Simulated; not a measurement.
# LiTl2B: one candidate of a structure search

The task: take a trial cell of LiTl2B to zero force and stress.

Computed with an electronic-structure code (DFT PBE, scalar-relativistic, plane waves, PAW, unless a step's input says otherwise).

## 1. The structure to begin with

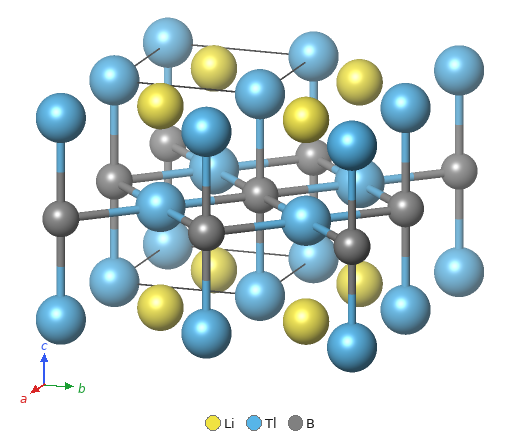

Start, viewed slightly off an axis; lithium yellow, thallium blue, boron grey. 2×2×1 cells are drawn. Atoms on the faces are drawn again on the opposite ones.

As a file:

```xyz
4
Lattice="3.6905 0.0000 0.0000 0.0000 3.6905 0.0000 0.0000 0.0000 4.9656" Properties=species:S:1:pos:R:3 pbc="T T T"
Li    1.8453    1.8453    0.0000
Tl    0.0000    0.0000    0.0000
Tl    1.8453    1.8453    2.4828
B     0.0000    0.0000    2.4828
```

Recipe of the guess: species swapped into a database cell of LiTiO2 (P4/mmm, No. 123), with B on the Li sites, Li on the Ti sites and Tl on the O sites. Lengths come from tabulated atomic sizes and are only a guess.

## 2. The guess as it stands, on a coarse mesh

input.yaml reads:

```yaml
crystal:
  lattice:
    - [3.69052103, 0.0, 0.0]
    - [0.0, 3.69052103, 0.0]
    - [0.0, 0.0, 4.96557235]
  atoms:
    - { symbol: Li, position: [0.5, 0.5, 0.0] }
    - { symbol: Tl, position: [0.0, 0.0, 0.0] }
    - { symbol: Tl, position: [0.5, 0.5, 0.5] }
    - { symbol: B, position: [0.0, 0.0, 0.5] }
basis:
  ecutwfc: 420
kpoints:
  mp_grid: { grid: [6, 6, 4] }
hamiltonian:
  xc: pbe
scf:
  occupations: { method: gaussian, width: 0.1 }
  lower_state_search: "off"
output:
  forces: true
  stress: true
  eigenvalues: true
```

Launch:

```sh
$ dft run input.yaml --threads 1 --pin off --max-ram 2048MiB --backend cpu --events-out ev --progress --plain --runs-dir out
```

The log of the run, shortened:

```text
Warning: RAYON_NUM_THREADS=1 ignored (pool sized by the plan → 1); use --threads N
[...]
Pseudopotentials: kind: paw
Pseudopotential: Li, paw, valence charge 3, recommended cutoff 420 eV (normal), Li.paw
Pseudopotential: Tl, paw, valence charge 13, recommended cutoff 420 eV (normal), Tl.paw
Pseudopotential: B, paw, valence charge 3, recommended cutoff 420 eV (normal), B.paw
Functional definition: PBE
[...]
Crystal: 4 atoms, lattice volume = 67.631 Å³
Basis set: ecut = 420 eV, 1329 PW (Γ), exchange–correlation on 50×50×72 points (8 copies of the dense FFT grid, shifted against one another)
Bands: 20, of which v1, the nominal top of the filled ones, is band 16 counted from 1 (15 counted from 0)
Symmetry: 16 space group operations
[...]
Entropy (-TS):   -0.007263 eV (-1.816 meV/atom)
Fermi energy:    10.988836 eV
[...]
--- Forces (eV/Å), atoms counted from 1 ---
  atom   1  Li     0.00000000    -0.00000000     0.00000000
  atom   2  Tl     0.00000000     0.00000000     0.00000000
  atom   3  Tl     0.00000000     0.00000000     0.00000000
  atom   4  B      0.00000000    -0.00000000     0.00000000
[...]
--- Stress (GPa, compression-positive) ---
        9.037192       0.000000       0.000000
        0.000000       9.037192       0.000000
        0.000000       0.000000      13.782437
  P = ⅓ Tr σ = 10.6189 GPa (106.189 kbar)
--- Band table (eV; the first three rows and the last of 30) ---
  k-point 0: bands = ["-35.9757", "-1.5631", "-1.1597", "-0.9279", "-0.9279", "-0.9048", "-0.8177", "-0.6719", "-0.4427", "-0.4427", "-0.4359", "-0.0179", "6.0919", "6.7365", "9.9867", "9.9867", "11.0646", "13.7090", "14.6968", "14.6968"]
[...]
```

It took 2.3 s on 1 thread of Arm Neoverse V1, shared host; peak memory 0.32 GiB.

Read-out: pressure 10.6 GPa, largest force 0.00 eV/Å, gap on this mesh none (metal). A cheap, loose relaxation comes first.

(Continued in part 2 of 3.)
